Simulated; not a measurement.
# Charge state 0 of Si_i (6-fold void) in SiC (F-43m), part 2 of 2

One charge state (0) of a self-interstitial in SiC (F-43m), run in a cell of 54 host atoms with 1 Si put in.

Plane-wave PAW DFT, PBE; relaxation and single points of a defect supercell.

So far. Step 2 (Relaxing the atoms, PBE): Among the atoms that came to bonding distance: Si27–Si55 2.37 Å (from 2.84); C28–Si55 1.97 Å (from 2.84); Si29–Si17 2.37 Å (from 3.10).

## (3) Single point on the relaxed structure

Level of this step: plane-wave PAW DFT, PBE; single point of a neutral defect supercell on the structure relaxed with PBE; PAW set soft_1.

The relaxed structure is kept and the sampling changed to a 2×2×2 shifted mesh. This run also reports how far each state near the gap is spread.

The sampling is now a 2×2×2 shifted mesh.

The input, q0.point/input.yaml:

```yaml
crystal:
  checkpoint: "../q0.relax_smeared.run"
  host: checkpoint
basis:
  ecutwfc: 420
  xc_grid: 2
hamiltonian:
  xc: pbe
  pseudopotentials: { kind: paw, paw: { folder: soft_1 } }
kpoints:
  mp_grid: { grid: [2, 2, 2], shift: [0.5, 0.5, 0.5] }
scf:
  occupations: { method: fermi_dirac, width: 0.01 }
  max_iter: 60
output:
  forces: true
  eigenvalues: true
  charged_corrections:
    epsilon: 7.06
    static_epsilon: 10.43
    defect_position: [0.208333, 0.208333, 0.708333]
  eigenstates: { localisation: true }
  populations: true
  band_densities: [{ bands: [v1, v1] }, { bands: [c1, c1] }]
  write_density: true
  write_potential: true
  volumetric_format: npy
  elf: true
checkpoint:
  read: "../q0.relax_smeared.run"
  write: "../q0.point.run"
  compress: false
  write_wavefunctions: false
  write_every: 100000
```

Command:

```
> dft run input.yaml --threads 4 --pin off --max-ram 7536MiB --backend cpu --events-out ev --progress --plain --runs-dir out
```

Numbers of over 12 decimals in the logs are rounded to 6 here.

Log:

```text
[...]
Warning: at least one further symmetry operation maps every atom of the structure, as the run holds it, onto an atom to within 3.09e-5 (fractional), and is not used: no operation is sought that the atoms, as the run holds them, miss by more than 2.00e-5, [...]
crystal.checkpoint: the structure is that of <dir>, a `relax` run, at its step 15: its result, under pbe at a charge of 0 e; 55 atoms read, 0 with a starting moment; crystal.structure_sha256 for this input is
[...]
Crystal: 55 atoms, lattice volume = 566.950 Å³
Basis set: ecut = 420 eV, 11017 PW (Γ), exchange–correlation on 128×128×128 points (8 copies of the dense FFT grid, shifted against one another)
Bands: 165, of which v1, the nominal top of the filled ones, is band 110 counted from 1 (109 counted from 0)
Symmetry: 1 space group operations
[...]
k-points: 4 of 8 (time reversal used)
[...]
iter 1 solved again at ethr=3.79e-4 eV; its pass at ethr=3.10e-3 eV (dr2=8.35e-1 eV) is discarded
[...]
SCF iter   7: F=-24580.133105 eV  HF=-24580.133105 eV  |F-HF|=1.49e-9  |Δ(HF+E_count)|=   2.65e-7  Δρ=3.23e-6  dr2=7.04e-8  ethr=4.55e-11  ⟨swp⟩=14.0  Hψ=5063  notcnv=0
SCF 1 converged in 7 iterations: F = -24580.133105 eV  dr2 = 7.04e-8
[...]
SCF converged after 7 iterations
Free energy (F): -24580.133105 eV
[...]
Internal energy: -24580.133105 eV  (E = F + TS)
E sigma→0 (E₀):  -24580.133105 eV
Fermi energy:    11.472267 eV
[...]
--- Forces (eV/Å), atoms counted from 1 ---
  atom   1  Si     0.02112927    -0.00607811     0.09695367
  atom   2  C     -0.05801099     0.09334335     0.02422898
  [... 3 atoms left out ...]
  atom   6  C      0.03030235     0.04621828    -0.12300105
  [... 4 atoms left out ...]
  atom  11  Si     0.19279163    -0.32686691    -0.20329879
  atom  12  C      0.21841646     0.02023964    -0.21000660
  [... 10 atoms left out ...]
  atom  23  Si    -0.46170018     0.00721756    -0.46044519
  atom  24  C      0.18964571     0.39510450     0.18991439
  [... 2 atoms left out ...]
  atom  27  Si    -0.20581302    -0.32779566     0.19072598
  atom  28  C     -0.20742355     0.02115340     0.21707483
  atom  29  Si    -0.16550009     0.25386032    -0.16698664
  [... 25 atoms left out ...]
  atom  55  Si     0.14563872     0.25878857     0.14417060
  max |Σ_I F_I| component: 3.79e-5 eV/Å
--- Band table (eV) ---
[...]
[... further k-points left out ...]
--- Löwdin populations: 55 sites ---
  site symbol       q [e]
     0     Si      3.0038
     1      C      4.9264
  [... 3 atoms left out ...]
     5      C      4.9125
  [... 4 atoms left out ...]
    10     Si      3.0176
    11      C      4.8554
  [... 10 atoms left out ...]
    22     Si      3.0029
    23      C      4.9322
  [... 2 atoms left out ...]
    26     Si      3.0176
    27      C      4.8554
    28     Si      3.2998
  [... 25 atoms left out ...]
    54     Si      3.3022
  spilling = 0.011141 (of n_electrons = 220.000000)
--- Band densities, each state counted as filled ---
  window                                       electrons  max residual (eV)  cut levels
  bands: [v1, v1]                               2.000000             3.5e-9           0
  bands: [c1, c1]                               2.000000             4.9e-4           0
```

Run time: 23 s. Hardware: 4 threads of Arm Neoverse V2, shared host; peak memory 1.9 GiB.

Under PBE at a 2×2×2 shifted mesh the largest force component on this structure is 0.47 eV/Å, so it isn't at rest in these settings.

States next to the filling edge at the first k-point, on the run's own zero (eigenstates.tsv). The participation number counts the atoms that a state is spread over, of 55; bands count from 0.

```
spin  band  energy (eV)  occupation  participation  largest share on  share
both   104        8.907        2.00           39.8               C26   0.04
both   105        8.992        2.00           27.1               C36   0.10
both   106        9.400        2.00           38.3                C4   0.04
both   107        9.429        2.00           38.8               C36   0.05
both   108       10.273        2.00           19.5              Si29   0.16
both   109       10.666        2.00           17.1              Si55   0.17
both   110       12.069        0.00           49.0              Si23   0.04
both   111       12.090        0.00           49.8               Si9   0.03
both   112       12.249        0.00           45.2              Si29   0.04
both   113       12.567        0.00           47.8              Si55   0.04
both   114       12.589        0.00           46.3              Si55   0.06
```

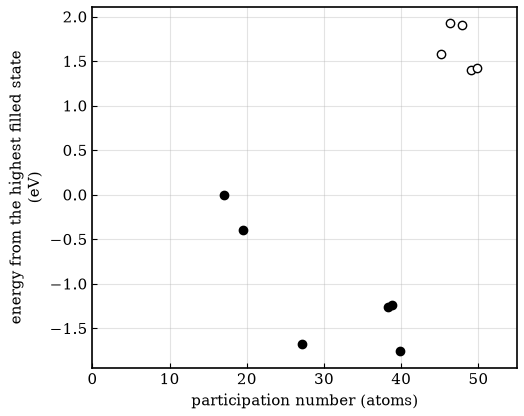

States next to the filling edge at the first k-point: energy against spread. Filled marks are occupied, open marks empty.

Under PBE at the first k-point of a 2×2×2 shifted mesh, the highest filled state is spread over 17 of 55 atoms, and the lowest empty one, 1.40 eV above it, is spread over 49 of 55 atoms.

Löwdin populations of the atoms near the centre, and their excess over far atoms of the same element, which can also hold differences between inequivalent host sites (the log counts sites from 0):

```
atom  distance from the centre (Å)  electrons  excess
Si55                          0.90      3.302   0.301
 C12                          1.78      4.855  -0.069
Si11                          1.80      3.018   0.016
  C6                          1.90      4.912  -0.012
 C24                          1.92      4.932   0.008
Si23                          1.98      3.003   0.001
Si29                          2.69      3.300   0.298
Si27                          2.79      3.018   0.016
```

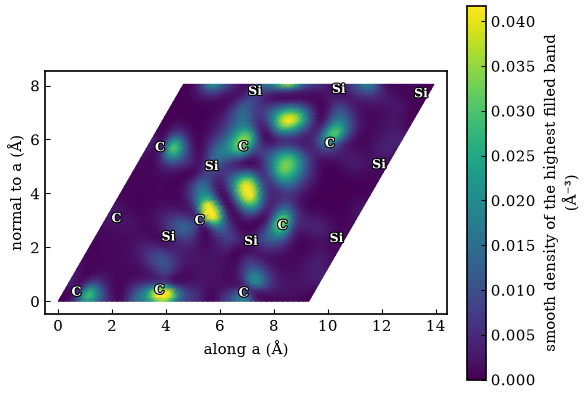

Smooth density of the highest filled band in the ab plane at fractional z = 0.708, through the centre, with atoms of Si and C within 0.45 Å of it.

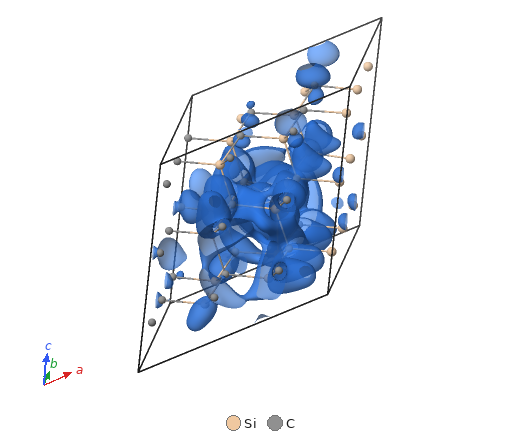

Surface of smooth density of the highest filled band = 0.0051 Å⁻³, which holds about 70 % of the integral of its size. Bonds to atoms that aren't drawn are left out.

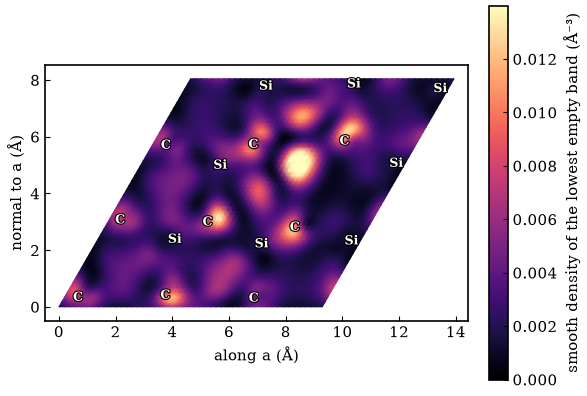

Smooth density of the lowest empty band in the ab plane at fractional z = 0.708, through the centre, with atoms of Si and C within 0.45 Å of it.

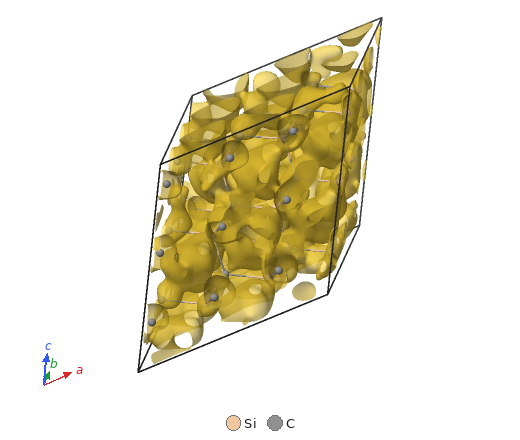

Surface of smooth density of the lowest empty band = 0.0034 Å⁻³, which holds about 70 % of the integral of its size. Bonds to atoms that aren't drawn are left out.

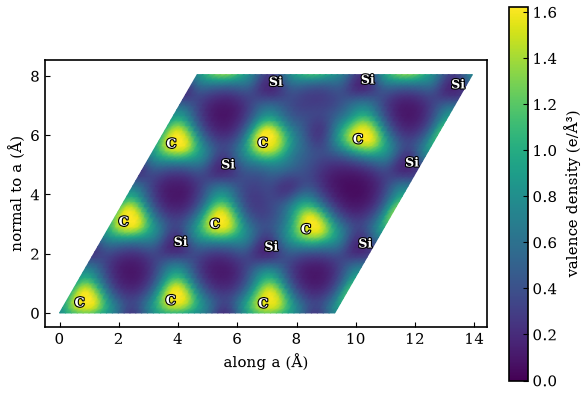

Valence density in the ab plane at fractional z = 0.708, through the centre, with atoms of Si and C within 0.45 Å of it. It is the smooth field of the valence electrons, not physical close to the nuclei.

## (4) What came out

| Item | Value |
| --- | --- |
| charge | 0 |
| total moment | none, the run has no spin polarisation |
| energy gained in the first finished relaxation of this state as set up | 9.92 eV, from the start as set up |
| largest displacement from the places given at the start | 1.12 Å |
| neighbours of Si55 | C 1.77, C 1.97, C 1.97, Si 2.12, Si 2.24, Si 2.37, Si 2.37 Å |
| highest filled state at the first k-point | spread over 17 of 55 atoms |
| lowest empty state at the first k-point | 1.40 eV above it, spread over 49 of 55 atoms |

In words: At charge 0 the cell relaxes by 9.92 eV from its start (a figure that depends in part on that start) in its first finished relaxation; after the last one (PBE) atoms stand up to 1.12 Å from the places given at the start; at the first k-point the highest filled state is spread over 17 of 55 atoms and the lowest empty one lies 1.40 eV above it. place-levels (PBE) holds charge 0 at 0 μB. The energy fell by 9.922 eV from the randomly displaced start; against the sites as typed, Si29 ends farthest off, by 1.12 Å, once the mean shift is taken out. Si55 ends 0.90 Å from where it was put, so the defect's name tells the start alone. Limits: PBE makes the gap too small and tends to spread out bound carriers; force components of up to 0.47 eV/Å remain in a run at the final settings.

[Logs are printed without paths, hosts, clocks, repeated set-up lines and the standing remarks that a program may print on its own settings, such as how far it seeks lower states.]

[Hosts, paths, dates, database ids (printed as entryN), source tags and the programs' standing remarks are cut or masked in the printed files.]

[A defect's name tells the site on which it was built; relaxed atoms can leave that site.]

[For some hosts the program warned that the k-mesh of the response run may be too coarse for force constants and the static dielectric constant; such warnings are not shown here.]
